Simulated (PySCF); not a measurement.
**UBHLYP/cc-pVTZ run of CF (SMILES [C]F)**

Aim: the vertical ionisation energy of CF at UBHLYP/cc-pVTZ, from 2 runs. 

The results are computed with PySCF 2.14.0.

4 further runs of the same task are left out: 4 set aside as unsound or not needed. Runs told in other sessions of the task aren't counted.

### Step 1. The molecule

CF: 2 atoms, total charge 0, spin state doublet. As SMILES, `[C]F`. The shape is that of a GFN2-xTB optimisation.

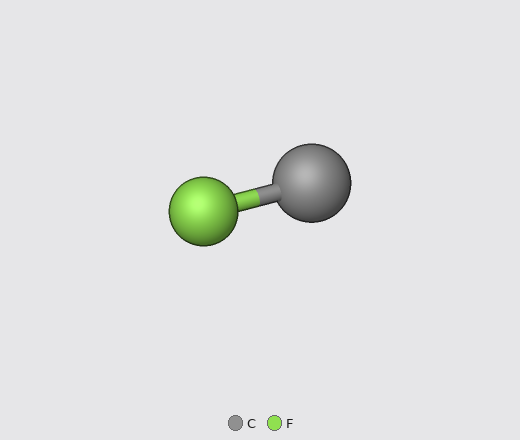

The structure, seen from a chosen angle (carbon grey, fluorine green).

### Step 2. A single-point energy at UBHLYP/cc-pVTZ

job.py

```python
# CF
from pyscf import gto, dft

mol = gto.M(
    atom=[
    ('C', (0.000000, 0.000000, 0.000000)),
    ('F', (0.000000, 0.000000, 1.274400)),
],
    verbose=3,
    basis='cc-pvtz',
    spin=1,
    max_memory=1860,
)

mf = dft.UKS(mol)
mf.xc = 'bhandhlyp'
mf.grids.level = 5
mf.conv_tol = 1e-10
mf.kernel()
if not mf.converged:
    mf = mf.newton().run(mf.mo_coeff, mf.mo_occ)

e_final = mf.e_tot
print('E = %.10f Eh' % e_final)
```

Started as:

```console
$ OMP_NUM_THREADS=1 python job.py
```

The program printed:

```text
WARN: HOMO -0.0751006026969216 >= LUMO -0.0751006026969223

converged SCF energy = -137.778525193647  <S^2> = 0.75541222  2S+1 = 2.0054049
E = -137.7785251936 Eh
```

It took 6.3 s on 1 thread of Arm Neoverse V1, shared host; peak memory 0.29 GiB.

### Step 3. The singlet cation at the same level

input.py

```python
from pyscf import gto, dft

system = gto.M(
    atom='''
C    0.000000   0.000000   0.000000
F    0.000000   0.000000   1.274400
''',
    charge=1,
    max_memory=1860,
    verbose=4,
    basis='cc-pvtz',
)

ks = dft.RKS(system, xc='bhandhlyp')
ks.grids.level = 5
ks.conv_tol = 1e-10
ks.kernel()
if not ks.converged:
    ks = ks.newton().run(ks.mo_coeff, ks.mo_occ)

e_tot = ks.e_tot
print('Final energy', e_tot)
```

Started as:

```console
$ OMP_NUM_THREADS=1 python input.py
```

The program printed:

```text
PySCF version 2.14.0

[INPUT] num. atoms = 2
[INPUT] num. electrons = 14
[INPUT] charge = 1
[INPUT] spin (= nelec alpha-beta = 2S) = 0
[INPUT] symmetry False subgroup None
[INPUT] Mole.unit = angstrom
[INPUT] Symbol           X                Y                Z      unit          X                Y                Z       unit  Magmom
[INPUT]  1 C      0.000000000000   0.000000000000   0.000000000000 AA    0.000000000000   0.000000000000   0.000000000000 Bohr   0.0
[INPUT]  2 F      0.000000000000   0.000000000000   1.274400000000 AA    0.000000000000   0.000000000000   2.408266973146 Bohr   0.0

nuclear repulsion = 22.4227631745763
number of shells = 18
number of NR pGTOs = 84
number of NR cGTOs = 60
basis = cc-pvtz
ecp = {}

******** <class 'pyscf.dft.rks.RKS'> ********
method = RKS
initial guess = minao
damping factor = 0
level_shift factor = 0
DIIS = <class 'pyscf.scf.diis.CDIIS'>
diis_start_cycle = 1
diis_space = 8
diis_damp = 0
SCF conv_tol = 1e-10
SCF conv_tol_grad = None
SCF max_cycles = 50
direct_scf = True
direct_scf_tol = 1e-13
XC library pyscf.dft.libxc version 7.0.0
    S. Lehtola, C. Steigemann, M. J.T. Oliveira, and M. A.L. Marques.,  SoftwareX 7, 1–5 (2018)
XC functionals = bhandhlyp
    Defined through Gaussian implementation.
radial grids:
    Treutler-Ahlrichs [JCP 102, 346 (1995); DOI:10.1063/1.469408] (M4) radial grids

becke partition: Becke, JCP 88, 2547 (1988); DOI:10.1063/1.454033
pruning grids: <function nwchem_prune>
grids dens level: 5
symmetrized grids: False
atomic radii adjust function: <function treutler_atomic_radii_adjust>
small_rho_cutoff = 0
Set gradient conv threshold to 1e-05
Initial guess from minao.
tot grids = 86856
init E= -137.838149440709
  HOMO = -0.403100090150794  LUMO = -0.075100602696918  gap/eV = 8.92532
cycle= 1 E= -137.314287449808  delta_E= 0.524  |g|= 0.617  |ddm|= 1.09
  HOMO = -0.976920285807511  LUMO = -0.550998061484843  gap/eV = 11.58993
cycle= 2 E= -137.268801541586  delta_E= 0.0455  |g|= 0.929  |ddm|= 0.836
  HOMO = -0.920434422251889  LUMO = -0.483476229058819  gap/eV = 11.89024
cycle= 3 E= -137.408487113852  delta_E= -0.14  |g|= 0.172  |ddm|= 0.348
  HOMO = -0.887863750025277  LUMO = -0.444553486378012  gap/eV = 12.06309
cycle= 4 E= -137.412122723816  delta_E= -0.00364  |g|= 0.0119  |ddm|= 0.0527
  HOMO = -0.886097070897081  LUMO = -0.440419418545252  gap/eV = 12.12751
cycle= 5 E= -137.412159994067  delta_E= -3.73e-05  |g|= 0.00204  |ddm|= 0.0117
  HOMO = -0.886384986762211  LUMO = -0.440793429406686  gap/eV = 12.12516
cycle= 6 E= -137.412162020045  delta_E= -2.03e-06  |g|= 0.000701  |ddm|= 0.00227
  HOMO = -0.886438516502638  LUMO = -0.440872130590663  gap/eV = 12.12448
cycle= 7 E= -137.412162155452  delta_E= -1.35e-07  |g|= 4.41e-05  |ddm|= 0.000537
  HOMO = -0.886436582358803  LUMO = -0.440869965405539  gap/eV = 12.12449
cycle= 8 E= -137.412162156035  delta_E= -5.83e-10  |g|= 1.03e-05  |ddm|= 3.47e-05
  HOMO = -0.886433270002939  LUMO = -0.440867266177411  gap/eV = 12.12447
cycle= 9 E= -137.412162156061  delta_E= -2.64e-11  |g|= 1.54e-06  |ddm|= 6.63e-06
  HOMO = -0.886433419577227  LUMO = -0.440867414655835  gap/eV = 12.12447
Extra cycle  E= -137.412162156061  delta_E= 3.98e-13  |g|= 2.19e-06  |ddm|= 1.27e-06
converged SCF energy = -137.412162156061
Final energy -137.41216215606082
```

Wall time 3.3 s (1 thread of Arm Neoverse V1, shared host); peak memory 0.28 GiB.

### Step 4. Results

At UBHLYP/cc-pVTZ:

```
                                          quantity          value
                          doublet CF: total energy  -137.77853 Eh
                         doublet CF: dipole moment         0.60 D
    doublet CF: HOMO energy (highest over α and β)       -7.88 eV
     doublet CF: LUMO energy (lowest over α and β)       -1.25 eV
                                  doublet CF: ⟨S²⟩          0.755
                      singlet cation: total energy  -137.41216 Eh
                       singlet cation: HOMO energy      -24.12 eV
                       singlet cation: LUMO energy      -12.00 eV
                     singlet cation: HOMO–LUMO gap       12.12 eV
vertical ionisation energy (to the singlet cation)       9.969 eV
```

In words: Removing an electron at fixed nuclei costs 9.97 eV (230 kcal/mol).
